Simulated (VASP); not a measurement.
# Pb: density of states, LDA and LDA with spin–orbit coupling

Lead (Pb) in the cubic space group Fm3̄m, a = 4.950 Å. The same cell was run in VASP with LDA and LDA with spin–orbit coupling. Each set counts from its own Fermi level. Curves are smoothed (Gaussian, σ = 0.1 eV). Projections count the spheres around the atoms, so they don't add up to the total.

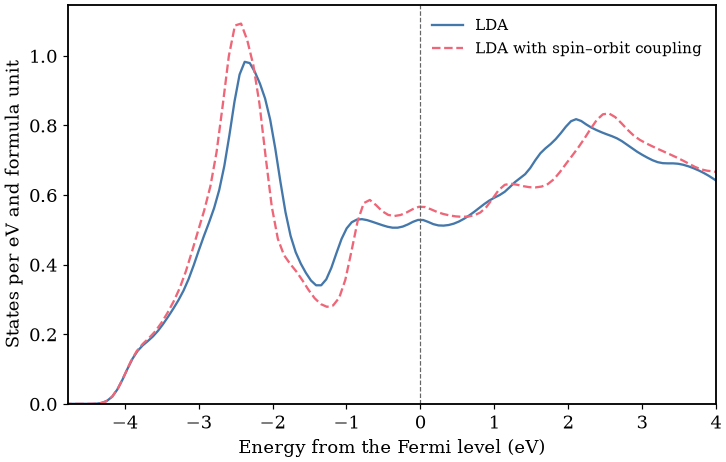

Means are taken over the group of filled bands that holds most of a shell.

| level | states at the Fermi level (per eV and formula unit) | mean energy of filled Pb p (eV) |
| --- | --- | --- |
| LDA | 0.55 | −1.83 |
| LDA with spin–orbit coupling | 0.58 | −1.87 |

The mean energies in the table differ by less than 0.1 eV. A mean energy doesn't show how spin–orbit coupling splits a shell; the curves do.

Values given without a source come from calculations.

Run times and hardware (VASP, SCF and DOS, Pb, 1 atom, k-mesh 12×12×12, cutoff 400 eV), all on 2 MPI ranks of AMD EPYC 7R43 (Zen 3), shared host:

| level | wall time |
| --- | --- |
| LDA | 13 s |
| LDA, spin-orbit | 39 s |
